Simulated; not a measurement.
**Single-point calculation of C**

System: C (P1, 8 atoms in the cell).
Method: DFT PBE, scalar-relativistic, plane waves, PAW, no spin polarisation.

The structure derives from an entry of the Crystallography Open Database. It belongs to a series of runs on one base structure; here: all atoms moved at random (sigma 0.06 A a component), cell strained at random (sigma 0.05). Figures and captions count atoms from 1; the log counts them from 0 in places.

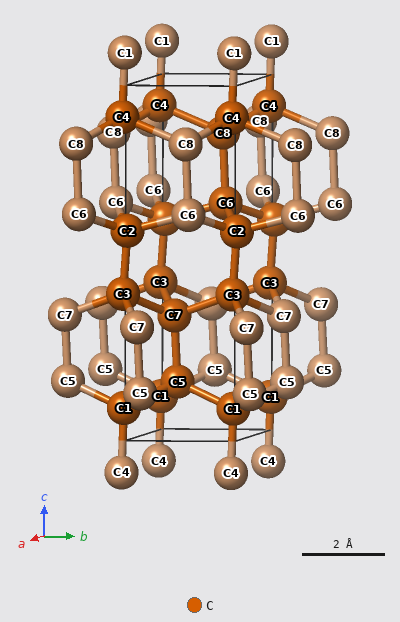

*The structure as given in the input (ball-and-stick view of the cell of the calculation, set on other vectors, seen slightly off an axis; neighbours outside the cell are drawn fainter; atoms are numbered from 1 in the order of the input). An atom can appear more than once, as a periodic image.*

## Input file
```yaml
crystal:
  lattice:
    - [2.7147991017, 0.0419619412, -0.0378401714]
    - [-1.3210594437, 2.2816401633, 0.0093797825]
    - [-0.1235848771, -0.0359785602, 8.7413734224]
  atoms:
    - { symbol: C, position: [-0.0079370496, -0.0169219091, 0.0924504915] }
    - { symbol: C, position: [0.0343254423, -0.0155776534, 0.5927641787] }
    - { symbol: C, position: [-0.0241874471, -0.0150387167, 0.4130825582] }
    - { symbol: C, position: [-0.0296301352, -0.0354123209, 0.910981009] }
    - { symbol: C, position: [0.3529028915, 0.7208358059, 0.1550079404] }
    - { symbol: C, position: [0.6813441575, 0.3647655975, 0.6472891996] }
    - { symbol: C, position: [0.3388770013, 0.6585199864, 0.3426073104] }
    - { symbol: C, position: [0.6543051393, 0.3388292102, 0.8458173121] }
basis:
  ecutwfc: 420
kpoints:
  mp_grid: { grid: [12, 12, 4] }
hamiltonian:
  xc: pbe
scf:
  occupations: { method: gaussian, width: 0.05 }
output:
  forces: true
  stress: true
  eigenvalues: true
  write_density: true
  write_potential: true
  elf: true
  volumetric_format: npy
```

Hardware: 2 threads of Arm Neoverse V2, 24 GiB of memory available, shared host.

Command:
```bash
dft run input.yaml --threads 2 --pin off --max-ram 5120MiB --backend cpu --events-out ev --progress --plain --runs-dir out
```

## What the program printed
```
Engine: dft, aarch64-unknown-linux-gnu
Pseudopotentials: kind: paw
Pseudopotential: C, paw, valence charge 4, recommended cutoff 420 eV (normal), C.paw
Functional definition: PBE
  parameter kappa = 0.804
  parameter beta = 0.06672455060314922
  exchange = pbe_x(kappa = kappa, mu = beta*pi^2/3)
  correlation = pbe_c(beta = beta)
Crystal: 8 atoms, lattice volume = 54.619 Å³
Basis set: ecut = 420 eV, 1089 PW (Γ), exchange–correlation on 40×36×120 points (8 copies of the dense FFT grid, shifted against one another)
Bands: 24, of which v1, the nominal top of the filled ones, is band 16 counted from 1 (15 counted from 0)
Symmetry: 1 space group operations
Space group: P1 (ITA 1), of the structure as read, at distance tolerance 3.8e-5 Å
k-points: 292 of 576 (time reversal used)
Non-local potential: C, projectors of the file, l = 0: 2, l = 1: 2, l = 2: 1
PAW form: soft (Blöchl's): semilocal exchange-correlation on the pseudo side does not see the compensation charge
PAW one-centre angular grid: C, 110 points (default); XC on 64 Gauss nodes
Initial density: superposition of atomic densities (neutral atoms: chi_scale 0, normalization atom), corrected by the library's trained network
Initial wavefunctions: pseudopotential atomic-orbital guess
Functional: x = pbe(κ = 0.804, μ = 0.2195149727645171), c = pbe(β = 0.06672455060314922)
SCF iter   1: F=—  HF=-2003.439071 eV  |F-HF|=—  |Δ(HF+E_count)|=         —  Δρ=4.25e-3  dr2=8.44e-3  ethr=1.77e-3  ⟨swp⟩=5.8  Hψ=32892  notcnv=0  defer=54
preconditioner: auto → none  [insulator: Δε(μ)=2.041 eV  Ē_g=14.672 eV  σ=0.050 eV  W_gap=1.00  n_scr=6 (ndim 8)  ℏωp=28.4 eV  f_vac=0.000  D(μ)=0.00/eV (n_scr^D=0)  ε∞_Penn≈4.8]
SCF iter   2: F=—  HF=-2003.437230 eV  |F-HF|=—  |Δ(HF+E_count)|=   1.84e-3  Δρ=1.71e-3  dr2=9.72e-4  ethr=2.64e-5  ⟨swp⟩=2.1  Hψ=13517  notcnv=0  defer=266
SCF iter   3: F=—  HF=-2003.437388 eV  |F-HF|=—  |Δ(HF+E_count)|=   1.59e-4  Δρ=4.51e-4  dr2=6.34e-5  ethr=3.04e-6  ⟨swp⟩=2.4  Hψ=9739  notcnv=0  defer=266
SCF iter   4: F=—  HF=-2003.437381 eV  |F-HF|=—  |Δ(HF+E_count)|=   7.44e-6  Δρ=1.24e-4  dr2=3.46e-6  ethr=1.98e-7  ⟨swp⟩=2.0  Hψ=9915  notcnv=0  defer=266
SCF iter   5: F=—  HF=-2003.437384 eV  |F-HF|=—  |Δ(HF+E_count)|=   3.03e-6  Δρ=2.14e-5  dr2=1.10e-7  ethr=1.08e-8  ⟨swp⟩=2.3  Hψ=10381  notcnv=0  defer=266
SCF iter   6: F=-2003.437384 eV  HF=-2003.437384 eV  |F-HF|=1.59e-9  |Δ(HF+E_count)|=   1.17e-7  Δρ=3.88e-6  dr2=6.63e-9  ethr=3.13e-10  ⟨swp⟩=13.1  Hψ=46323  notcnv=0
SCF 1 converged in 6 iterations: F = -2003.437384 eV  dr2 = 6.63e-9
  greatest PAW one-centre occupation: 0.627 electrons in one spin orbital (limit 2), on the C atom at site 1 (counted from 0), in its partial waves of l = 0
```

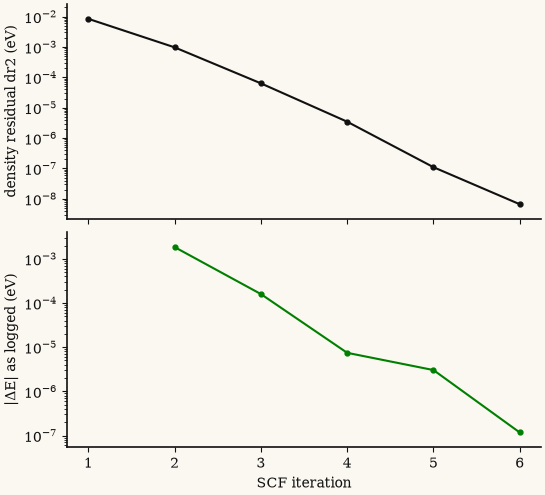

*Convergence of the self-consistent field: density residual dr2 and size of the energy change against the SCF iteration.*

The residual falls at every step.

```
SCF converged after 6 iterations
Free energy (F): -2003.437384 eV
Harris-Foulkes:  -2003.437384 eV  (|F-HF|=1.59e-9)
Internal energy: -2003.437384 eV  (E = F + TS)
E sigma→0 (E₀):  -2003.437384 eV
Fermi energy:    12.504032 eV
--- Per-component energies (eV) ---
  E_band       = 72.206067
  E_kinetic    = 692.547616
  E_local      = -553.391346  (includes V_loc(G=0)·N_el)
  E_nonlocal   = 207.093061
  E_hartree    = 120.922584
  E_xc         = -377.248142
  E_vxc        = -467.369977  (∫ρ·V_xc dr)
  E_paw        = -789.903558  (= ΣΔE_a)
  E_vpaw       = -48.518537  (= ΣTr[D̂ρ^β])
  E_aug_tail   = 0.000057  (compensation charges beyond the density's cutoff)
  E_ewald      = -1303.457657
  E_smearing   = -0.000000  (= −TS)
  E_closure    = -0.000000  (closes the sum)
  Σ components = -2003.437384   (vs F -2003.437384, Δ=0.00e0)
--- Forces (eV/Å), atoms counted from 1 ---
  atom   1  C     -0.74962229     2.53778320    -0.10963361
  atom   2  C     -2.81627364     2.34414847    -1.41509902
  atom   3  C      2.05478586     0.46541432    -2.41127729
  atom   4  C     -0.31187968     2.13520354    -0.98755856
  atom   5  C      0.90641051    -3.57398250     0.76614009
  atom   6  C      1.63385594    -2.68909308     2.93231286
  atom   7  C     -1.39979565     0.33508189     1.37136492
  atom   8  C      0.68251224    -1.55454563    -0.14625711
  max |Σ_I F_I| component: 1.02e-5 eV/Å
--- Stress (GPa, compression-positive) ---
      -61.766961     -14.396508       7.934633
      -14.396508     -44.957048       3.972451
        7.934633       3.972450     -46.223563
  P = ⅓ Tr σ = -50.9825 GPa (-509.825 kbar)
--- Band table (eV; the first three rows and the last of 292) ---
  k-point 0: bands = ["-9.0388", "-7.8367", "-7.1586", "-4.1117", "-1.3723", "4.0060", "4.6903", "6.4844", "7.0397", "8.1292", "8.5824", "9.3583", "9.8278", "10.0298", "10.7478", "11.4977", "13.9989", "14.2789", "15.2822", "15.4534", "16.0313", "16.0832", "16.3794", "16.8500"]
  k-point 1: bands = ["-8.9480", "-8.2223", "-6.6065", "-4.6702", "-0.6533", "2.5015", "6.1303", "6.5519", "7.0436", "8.0719", "8.6533", "9.2578", "9.5017", "10.0096", "10.6967", "11.3488", "14.1112", "14.3658", "15.2590", "15.5223", "16.0129", "16.0580", "16.4249", "16.8694"]
  k-point 2: bands = ["-8.7329", "-8.6001", "-5.8215", "-5.5157", "0.7042", "0.9042", "6.4420", "7.0121", "7.6352", "7.9927", "8.4752", "8.7174", "9.2564", "10.1694", "10.6440", "11.1901", "14.2306", "14.4712", "15.1573", "15.5669", "16.0344", "16.0811", "16.4381", "16.8895"]
  k-point 291: bands = ["-4.6502", "-4.0063", "-3.1500", "-2.3612", "-0.9517", "0.0145", "0.3475", "0.4762", "4.2580", "4.4579", "4.6264", "5.1822", "5.9509", "6.8164", "6.9217", "7.5331", "13.6615", "14.0548", "15.8665", "16.3634", "16.5313", "16.8249", "17.8405", "18.5343"]
```

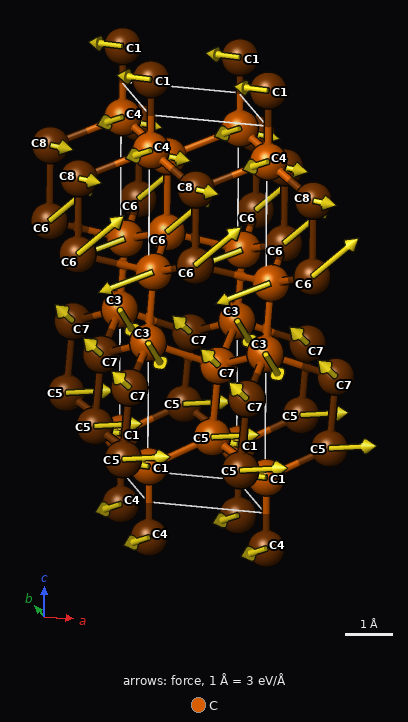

*Forces on the atoms as yellow arrows (ball-and-stick view of the cell of the calculation, set on other vectors, seen slightly off an axis; neighbours outside the cell are drawn fainter; atoms are numbered from 1 in the order of the input).*

The largest act on C6 (4.30 eV/Å); C2 (3.93 eV/Å); C5 (3.77 eV/Å); C3 (3.20 eV/Å), among others. The geometry is not a stationary point of this energy.

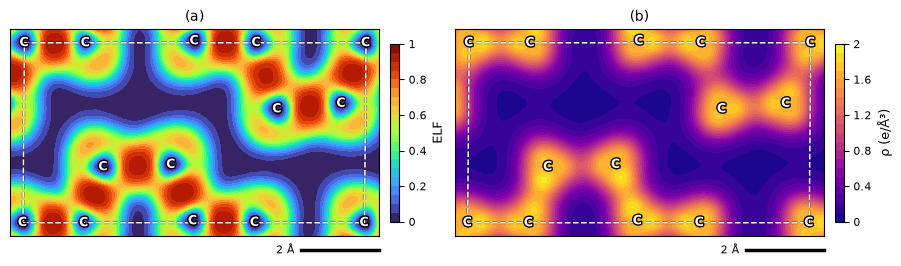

*(a) ELF; (b) valence pseudo-density on the (110) plane of the conventional cell.*

The section cuts through C sites. C–C (1.52 Å): ρ at the midpoint is about 1.7 e/Å³; the ELF peaks at about 0.95 between the atoms, which marks a shared electron pair. C–C (1.57 Å): the density is about 1.5 e/Å³ at the midpoint; the ELF peaks at about 0.95 between the atoms, as expected for localised, shared-pair bonding. C–C (1.68 Å): ρ is about 1.3 e/Å³ halfway; the ELF peaks at about 0.95 between the atoms (a covalent bond). C–C (1.74 Å): ρ is about 1.1 e/Å³ halfway; the ELF peaks at about 0.95 between the atoms, which marks localised, shared-pair bonding. Away from the nuclei the density in this plane falls to 0.05 e/Å³ at its lowest. Core electrons are frozen (PAW), so the fields are smoothed inside the atomic spheres.

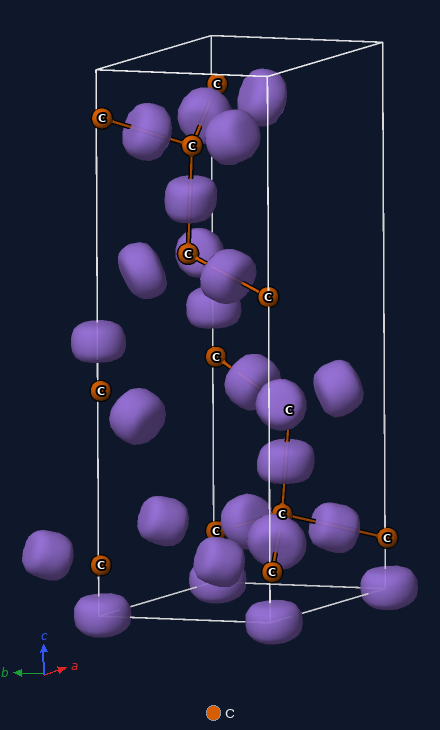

*Isosurface of the electron localisation function at 0.8 (purple), seen at an oblique angle. Core shells and regions of very low density are left out. Sticks mark near contacts. The outline is the cell set on symmetry axes.*

Values along the shortest contacts: C–C (1.52 Å): the ELF peaks at about 0.95 between the atoms (a shared electron pair). C–C (1.57 Å): the ELF peaks at about 0.95 between the atoms, which marks localised, shared-pair bonding.

## Summary

```csv
quantity,value
outcome,converged
space group (tolerance 0.01 Å),P1 (1)
electrons treated,32
free energy,−2003.4374 eV
Fermi energy,12.504 eV
gap on the k-point mesh,2.01 eV
pressure,−50.98 GPa
largest force (length of the vector),4.301 eV/Å
wall time,22 s (CPU time 44 s)
peak memory,0.61 GiB
```

## Notes

The cell is under a tension of 51 GPa at this level, so it is not at its equilibrium volume.
